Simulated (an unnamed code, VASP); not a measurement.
## Cross-check of Ca4In8Au4O between VASP and the unnamed code

Aim: how closely do two programs agree when they are given the same cell, functional and k mesh? The structure shown is the end of the VASP relaxation below.

Main program and level: unnamed code; plane waves, with VASP 6.6.1 beside it; single point at PBEsol.

## 1. The starting structure

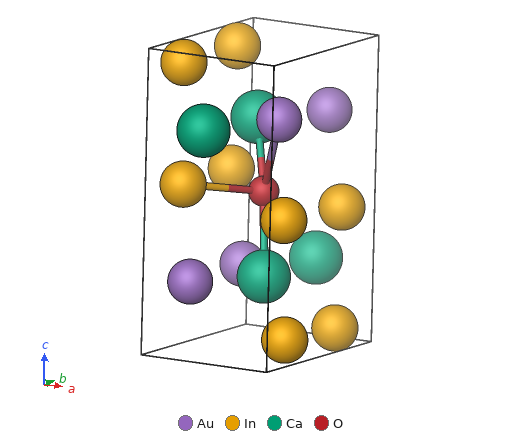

The starting structure, seen slightly off an axis (gold purple, indium orange, calcium teal, oxygen red). Bonds to atoms that aren't drawn are left out.

The cell holds 17 atoms: 4 Au, 8 In, 4 Ca and 1 O. Cell: a = 5.844 Å, b = 11.687 Å, c = 7.659 Å, α = 90.0°, β = 90.0°, γ = 134.8°. It derives from CaIn2Au. Nearest the centre at fractional (0.000, 0.500, 0.500): O17 at 0.47 Å, Ca16 at 2.04 Å, Ca13 at 2.13 Å, In11 at 2.65 Å, In12 at 2.65 Å, In7 at 2.76 Å, In8 at 2.78 Å, Au2 at 3.03 Å.

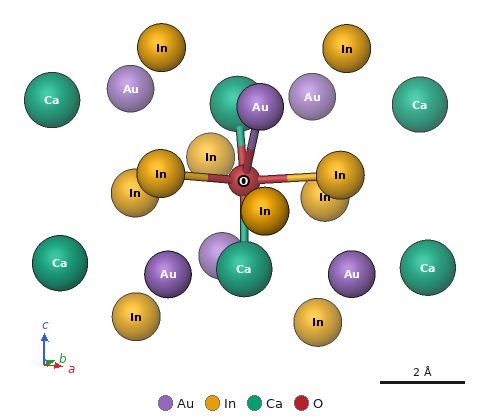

The atoms within 5 Å of the centre. Bonds to atoms that aren't drawn are left out.

## 2. VASP: relaxation, PBEsol

This run makes the geometry at which the two programs are then compared.

Lines of VASP's logs that name or quote its potential files are left out.

Contents of INCAR:

```
SYSTEM = Ca4In8Au4O
PREC = Normal
ENCUT = 400
EDIFF = 1E-05
NELM = 120
ISMEAR = 1
SIGMA = 0.15
LREAL = Auto
ALGO = Fast
GGA = PS
NBANDS = 70
LASPH = .TRUE.
LORBIT = 11
LWAVE = .FALSE.
LCHARG = .FALSE.
KPAR = 3
IBRION = 2
NSW = 60
ISIF = 2
EDIFFG = -0.05
POTIM = 0.4
MAXMIX = 40
ISYM = 0
```

Contents of POSCAR:

```
Ca4In8Au4O
1.0
    2.2469605198     -5.3942296866      0.0000000000
    4.4939210396     10.7884593732      0.0000000000
    0.0000000000      0.0000000000      7.6586215528
Au In Ca O
4 8 4 1
Direct
    0.7856598121      0.1087081013      0.2508629153
    0.7781669244      0.6051168932      0.2511656786
    0.2108880698      0.3921662781      0.7509520575
    0.2156113864      0.8935033307      0.7514277060
    0.6323986736      0.1805231064      0.9484907435
    0.6379657236      0.6836822773      0.9489860351
    0.3616227191      0.3157087909      0.4497710300
    0.3610002406      0.8182733210      0.4523787633
    0.3560617814      0.3099031987      0.0497938267
    0.3623507788      0.8169456706      0.0508177551
    0.6468610725      0.1859948130      0.5492641415
    0.6432666096      0.6874579614      0.5519817804
    0.0739107801      0.4607570470      0.2504373235
    0.0759035553      0.9625333849      0.2482157973
    0.9282876970      0.0355355242      0.7497433743
    0.9272158848      0.5368170006      0.7486778517
    0.0843237087      0.4743694845      0.5425045415
```

Contents of KPOINTS:

```
Automatic mesh
0
Gamma
4 2 3
0 0 0
```

Potentials, in the order of the species: Au, In, Ca_pv and O (PBE family, release 64).

On the command line:

```bash
$ mpirun -np 3 vasp_std
```

Numbers of over 12 decimals in the logs are rounded to 6 here.

The log of the run:

```text
[banner, memory and clock lines left out]
running    3 mpi-ranks, on    1 nodes
 distrk:  each k-point on    1 cores,    3 groups
 distr:  one band on    1 cores,    1 groups

 POSCAR found type information on POSCAR AuInCaO
 POSCAR found :  4 types and      17 ions
|                                                                             |
|               ----> ADVICE to this user running VASP <----                  |
|                                                                             |
|     You enforced a specific xc type in the INCAR file but a different       |
|     [... a line on the potential file left out ...]
|     I HOPE YOU KNOW WHAT YOU ARE DOING!                                     |
|                                                                             |

 LDA part: xc-table for (Slater+PW92), standard interpolation
|                                                                             |
|           W    W    AA    RRRRR   N    N  II  N    N   GGGG   !!!           |
|           W    W   A  A   R    R  NN   N  II  NN   N  G    G  !!!           |
|           W    W  A    A  R    R  N N  N  II  N N  N  G       !!!           |
|           W WW W  AAAAAA  RRRRR   N  N N  II  N  N N  G  GGG   !            |
|           WW  WW  A    A  R   R   N   NN  II  N   NN  G    G                |
|           W    W  A    A  R    R  N    N  II  N    N   GGGG   !!!           |
|                                                                             |
|     Your reciprocal lattice and k-lattice belong to different lattice       |
|     classes:                                                                |
|                                                                             |
|        The reciprocal lattice is simple monoclinic,                         |
|        whereas your k-lattice is base centered orthorhombic.                |
|                                                                             |
|     Results are often still useful ...                                      |
|                                                                             |

 POSCAR, INCAR and KPOINTS ok, starting setup
 FFT: planning ... GRIDC
 FFT: planning ... GRID_SOFT
 FFT: planning ... GRID
 WAVECAR not read
 entering main loop
       N       E                     dE             d eps       ncg     rms          rms(c)
DAV:   1     0.119195011081E+04    0.11920E+04   -0.29670E+04  2368   0.159E+03
DAV:   2     0.256650932224E+03   -0.93530E+03   -0.88580E+03  2000   0.511E+02
DAV:   3    -0.289146182515E+02   -0.28557E+03   -0.26570E+03  2632   0.186E+02
DAV:   4    -0.700576173050E+02   -0.41143E+02   -0.40064E+02  3208   0.780E+01
DAV:   5    -0.715057203698E+02   -0.14481E+01   -0.14258E+01  3120   0.162E+01    0.202E+01
RMM:   6    -0.653688069156E+02    0.61369E+01   -0.45094E+01  2896   0.205E+01    0.124E+01
RMM:   7    -0.646435581531E+02    0.72525E+00   -0.30335E+00  2742   0.714E+00    0.696E+00
RMM:   8    -0.644388661488E+02    0.20469E+00   -0.14386E+00  3087   0.412E+00    0.198E+00
RMM:   9    -0.644109884729E+02    0.27878E-01   -0.30420E-01  3022   0.174E+00    0.805E-01
RMM:  10    -0.644073192137E+02    0.36693E-02   -0.69052E-02  3220   0.836E-01    0.596E-01
RMM:  11    -0.644077003123E+02   -0.38110E-03   -0.15389E-02  2896   0.439E-01    0.223E-01
RMM:  12    -0.644073930049E+02    0.30731E-03   -0.66767E-03  3178   0.255E-01    0.542E-02
WARNING in EDDRMM: call to ZHEGV failed, returncode =   6  3     22
RMM:  13    -0.644074909567E+02   -0.97952E-04   -0.18729E-03  3110   0.128E-01    0.489E-02
WARNING in EDDRMM: call to ZHEGV failed, returncode =   8  4     25
RMM:  14    -0.644075006674E+02   -0.97107E-05   -0.42506E-04  3038   0.665E-02    0.121E-02
RMM:  15    -0.644075083659E+02   -0.76985E-05   -0.15724E-04  2675   0.387E-02    0.688E-03
WARNING in EDDRMM: call to ZHEGV failed, returncode =   6  3     47
RMM:  16    -0.644075102276E+02   -0.18618E-05   -0.46446E-05  2003   0.253E-02
   1 F= -.64407510E+02 E0= -.64408645E+02  d E =-.644075E+02
[...]
WARNING in EDDRMM: call to ZHEGV failed, returncode =   8  4     49
[... from here on, the cycles between the ionic steps are left out ...]
   9 F= -.64737134E+02 E0= -.64741759E+02  d E =-.115613E-01
[...]
WARNING in EDDRMM: call to ZHEGV failed, returncode =   6  3     37
  10 F= -.64742358E+02 E0= -.64746754E+02  d E =-.522335E-02
  11 F= -.64744728E+02 E0= -.64748910E+02  d E =-.759352E-02
  12 F= -.64745451E+02 E0= -.64749140E+02  d E =-.831677E-02
[...]
WARNING in EDDRMM: call to ZHEGV failed, returncode =   8  4     33
  13 F= -.64745741E+02 E0= -.64749661E+02  d E =-.860652E-02
  14 F= -.64749547E+02 E0= -.64753143E+02  d E =-.380630E-02
  15 F= -.64749696E+02 E0= -.64753236E+02  d E =-.395573E-02
  16 F= -.64752638E+02 E0= -.64755984E+02  d E =-.294186E-02
[...]
WARNING in EDDRMM: call to ZHEGV failed, returncode =   6  3     23
[...]
WARNING in EDDRMM: call to ZHEGV failed, returncode =   6  3     35
WARNING in EDDRMM: call to ZHEGV failed, returncode =   6  3     29
  17 F= -.64752785E+02 E0= -.64756063E+02  d E =-.308894E-02
 curvature:  -5.37 expect dE=-0.443E-02 dE for cont linesearch -0.139E-04
 trial: gam= 0.53111 g(F)=  0.826E-03 g(S)=  0.000E+00 ort = 0.100E-03 (trialstep = 0.332E+01)
 search vector abs. value=  0.203E-02
 bond charge predicted
       N       E                     dE             d eps       ncg     rms          rms(c)
DAV:   1    -0.647416826485E+02    0.11103E-01   -0.23823E+00  2428   0.706E+00    0.299E-01
RMM:   2    -0.647535614597E+02   -0.11879E-01   -0.12465E-01  3006   0.159E+00    0.237E-01
RMM:   3    -0.647546271878E+02   -0.10657E-02   -0.20051E-02  3062   0.670E-01    0.105E-01
RMM:   4    -0.647549496920E+02   -0.32250E-03   -0.47973E-03  3243   0.266E-01    0.644E-02
RMM:   5    -0.647549812621E+02   -0.31570E-04   -0.70567E-04  3113   0.104E-01    0.606E-02
RMM:   6    -0.647549670369E+02    0.14225E-04   -0.19192E-04  2879   0.661E-02    0.395E-02
RMM:   7    -0.647549631618E+02    0.38751E-05   -0.83868E-05  2284   0.371E-02
  18 F= -.64754963E+02 E0= -.64758184E+02  d E =-.217773E-02
 trial-energy change:   -0.002178  1 .order   -0.001974   -0.002914   -0.001034
 step:   4.3047(harm=  5.1397)  dis= 0.02033  next Energy=   -64.755123 (dE=-0.234E-02)
 reached required accuracy - stopping structural energy minimisation
```

Parts of OUTCAR (step 2):

```text
ion  position               nearest neighbor table
   1  0.786  0.109  0.251-  11 2.78   5 2.82   9 2.82   7 2.83   8 2.86  10 2.87  14 3.14  13 3.16
                            14 3.18
   2  0.778  0.605  0.251-  12 2.81   6 2.82   7 2.84   8 2.87  10 2.87   9 2.89  13 3.15  13 3.16
                            14 3.20
   3  0.211  0.392  0.751-  17 2.24  11 2.81   7 2.83   9 2.83   5 2.84   6 2.86  12 2.89  16 3.09
                            15 3.23  16 3.23
   4  0.216  0.894  0.751-   8 2.79  10 2.81   5 2.82  12 2.82   6 2.83  11 2.88  15 3.08  16 3.21
                            15 3.22
   5  0.632  0.181  0.948-   1 2.82   4 2.82   3 2.84   9 2.99  11 3.06  14 3.27  13 3.29  10 3.42
                             9 3.43  15 3.51  15 3.51  16 3.54
   6  0.638  0.684  0.949-   2 2.82   4 2.83   3 2.86  10 3.03  12 3.04  14 3.27  13 3.30  10 3.42
                            16 3.50   9 3.50  15 3.51  16 3.54
   7  0.362  0.316  0.450-   3 2.83   1 2.83   2 2.84  11 3.04   9 3.06  15 3.28  16 3.29  11 3.38
                            13 3.47  12 3.48  14 3.54  13 3.55
   8  0.361  0.818  0.452-   4 2.79   1 2.86   2 2.87  12 3.03  10 3.08  16 3.26  15 3.28  12 3.39
                            11 3.42  14 3.47  13 3.58  14 3.58
   9  0.356  0.310  0.050-   1 2.82   3 2.83   2 2.89   5 2.99   7 3.06  15 3.24  16 3.32   5 3.43
                            14 3.48   6 3.50  13 3.50  13 3.56
  10  0.362  0.817  0.051-   4 2.81   1 2.87   2 2.87   6 3.03   8 3.08  16 3.29  15 3.30   6 3.42
                             5 3.42  14 3.46  14 3.55  13 3.55
  11  0.647  0.186  0.549-  17 2.40   1 2.78   3 2.81   4 2.88   7 3.04   5 3.06  13 3.24  14 3.32
                             7 3.38   8 3.42  15 3.50  16 3.52  15 3.56
  12  0.643  0.687  0.552-  17 2.33   2 2.81   4 2.82   3 2.89   8 3.03   6 3.04  14 3.27  13 3.32
                             8 3.39  15 3.47   7 3.48  16 3.50  16 3.54
  13  0.074  0.461  0.250-  17 2.24   2 3.15   2 3.16   1 3.16  11 3.24   5 3.29   6 3.30  12 3.32
                             7 3.47   9 3.50   7 3.55  10 3.55   9 3.56   8 3.58  16 4.14  16 4.17
  14  0.076  0.963  0.248-   1 3.14   1 3.18   2 3.20   5 3.27   6 3.27  12 3.27  11 3.32  10 3.46
                             8 3.47   9 3.48   7 3.54  10 3.55   8 3.58  15 4.13  15 4.15
  15  0.928  0.036  0.750-   4 3.08   4 3.22   3 3.23   9 3.24   7 3.28   8 3.28  10 3.30  12 3.47
                            11 3.50   6 3.51   5 3.51   5 3.51  11 3.56  14 4.13  14 4.15
  16  0.927  0.537  0.749-  17 2.19   3 3.09   4 3.21   3 3.23   8 3.26   7 3.29  10 3.29   9 3.32
                            12 3.50   6 3.50  11 3.52  12 3.54   6 3.54   5 3.54  13 4.14  13 4.17
  17  0.084  0.474  0.543-  16 2.19  13 2.24   3 2.24  12 2.33  11 2.40

 Found     14 irreducible k-points:

   k-points           NKPTS =     14   k-points in BZ     NKDIM =     14   number of bands    NBANDS=     70

   dimension x,y,z NGX =    30 NGY =   60 NGZ =   40
   dimension x,y,z NGXF=    60 NGYF=  120 NGZF=   80

   ENCUT  =  400.0 eV  29.40 Ry    5.42 a.u.   9.53 19.06 12.49*2*pi/ulx,y,z

   NELECT =     106.0000    total number of electrons

 k-points in reciprocal lattice and weights: Automatic mesh
   0.00000000  0.00000000  0.00000000       0.042
   0.25000000  0.00000000  0.00000000       0.083
   0.50000000  0.00000000  0.00000000       0.042
   0.00000000  0.50000000  0.00000000       0.042
   0.25000000  0.50000000  0.00000000       0.083
   0.50000000  0.50000000  0.00000000       0.042
   0.00000000  0.00000000  0.33333333       0.083
   0.25000000  0.00000000  0.33333333       0.083
  -0.25000000  0.00000000  0.33333333       0.083
[...]
-0.25000000  0.50000000  0.33333333       0.083
   0.50000000  0.50000000  0.33333333       0.083

 average (electrostatic) potential at core
       1 -68.2635       2 -68.1754       3 -68.1383       4 -68.1811       5 -36.2710
       6 -36.2448       7 -36.2690       8 -36.2650       9 -36.2764      10 -36.2814
      11 -36.3443      12 -36.3400      13 -44.2993      14 -44.9864      15 -45.0185
      16 -44.4063      17 -69.3611

 E-fermi :   5.9229

 k-point     1 :       0.0000    0.0000    0.0000
  band No.  band energies     occupation
    ...
     50       5.0469      2.00000
     51       5.2090      2.00000
     52       5.4463      2.00007
     53       5.6331      2.01976
     54       5.9254      0.97188
     55       6.5006     -0.00000
     56       6.7240     -0.00000
     57       6.9420     -0.00000
     58       7.1214     -0.00000
     59       7.2545     -0.00000
    ...

 k-point     2 :       0.2500    0.0000    0.0000
  band No.  band energies     occupation
    ...
     49       4.5632      2.00000
     50       4.8223      2.00000
     51       5.1267      2.00000
     52       5.3806      2.00000
     53       5.8168      1.92508
     54       6.1255     -0.06683
     55       6.2494     -0.00869
     56       7.0288     -0.00000
     57       7.1723     -0.00000
     58       7.5211     -0.00000
    ...

 k-point     3 :       0.5000    0.0000    0.0000
  band No.  band energies     occupation
    ...
     48       3.7771      2.00000
     49       4.1448      2.00000
     50       4.3632      2.00000
     51       5.1997      2.00000
     52       5.7364      2.07081
     53       6.3775     -0.00016
     54       6.6384     -0.00000
     55       7.2084     -0.00000
     56       7.5507     -0.00000
     57       7.8995     -0.00000
    ...

  Total        2.0288223      1.3875490      2.7340967     -0.2287006     -2.0985529     -0.2908038
  in kB        8.7542532      5.9871954     11.7974724     -0.9868301     -9.0551371     -1.2548018
  external PRESSURE =       8.8463070 kB  Pullay stress =       0.0000000 kB

  energy-cutoff  :      400.00
  volume of cell :      371.31
      direct lattice vectors                 reciprocal lattice vectors
     2.246960520 -5.394229687  0.000000000     0.222522824 -0.092691641  0.000000000
     4.493921040 10.788459373  0.000000000     0.111261412  0.046345820  0.000000000
     0.000000000  0.000000000  7.658621553     0.000000000  0.000000000  0.130571800

 POSITION                                       TOTAL-FORCE (eV/Angst)
 -----------------------------------------------------------------------------------
      2.25476     -3.05727      1.87066        -0.005669      0.001248      0.010612
      4.50022      2.35737      1.93175        -0.006340     -0.001838     -0.015834
      2.25595      2.90357      5.90180         0.011299      0.031275      0.005505
      4.47621      8.43670      5.75266        -0.007309     -0.000384     -0.012700
      2.23055     -1.48262      7.22802         0.005604      0.001574      0.007654
      4.51110      3.92799      7.25945         0.011382      0.001058     -0.018697
      2.18815      1.47767      3.49068         0.021542     -0.011969      0.004755
      4.57825      6.86382      3.44322        -0.023997     -0.012234     -0.009550
      2.26513      1.35348      0.51295        -0.002664      0.005073     -0.004246
      4.47348      6.84137      0.42389        -0.010318      0.006142     -0.008542
      2.29690     -1.43789      4.18389         0.004691     -0.012852      0.024187
      4.43177      3.93421      4.19966        -0.003559     -0.017058      0.001421
      2.26007      4.61312      1.85297        -0.004991     -0.004810      0.024690
      4.49547      9.99496      1.94235         0.003166     -0.013465      0.025788
      2.22271     -4.64367      5.76360         0.007279      0.009497     -0.024136
      4.51260      0.74107      5.72754        -0.005607      0.005781      0.006900
      2.25997      4.93931      3.96144         0.005491      0.012963     -0.017807
 -----------------------------------------------------------------------------------
    total drift:                               -0.024149      0.011994      0.003210

  FREE ENERGIE OF THE ION-ELECTRON SYSTEM (eV)
  ---------------------------------------------------
  free  energy   TOTEN  =       -64.7549631618 eV

  energy  without entropy=      -64.7646256461  energy(sigma->0) =      -64.75818399

 reached required accuracy - stopping structural energy minimisation

 total charge
# of ion       s       p       d       tot
------------------------------------------
    1        0.679   0.444   8.635   9.758
    2        0.680   0.423   8.642   9.745
    3        0.685   0.390   8.668   9.743
    4        0.684   0.408   8.650   9.743
    5        1.259   1.389   0.151   2.800
    6        1.259   1.391   0.144   2.794
    7        1.266   1.332   0.146   2.744
    8        1.268   1.336   0.144   2.748
    9        1.257   1.403   0.157   2.818
   10        1.256   1.374   0.148   2.779
   11        1.232   1.288   0.174   2.694
   12        1.230   1.301   0.186   2.717
   13        0.245   6.212   0.639   7.096
   14        0.217   6.164   0.476   6.857
   15        0.216   6.160   0.478   6.855
   16        0.241   6.204   0.627   7.072
   17        1.609   3.381   0.000   4.990
--------------------------------------------------
tot         15.284  40.600  38.068  93.951

[... 3 further parts left out ...]
```

(Continued in part 2 of 2.)

[Lines on the potential files, build, host, timing and source positions are cut from VASP's logs without a mark.]

[Logs are printed without paths, hosts, clocks, repeated set-up lines and the standing remarks that a program may print on its own settings, such as how far it seeks lower states.]

[Hosts, paths, dates, database ids (printed as entryN), source tags and the programs' standing remarks are cut or masked in the printed files.]
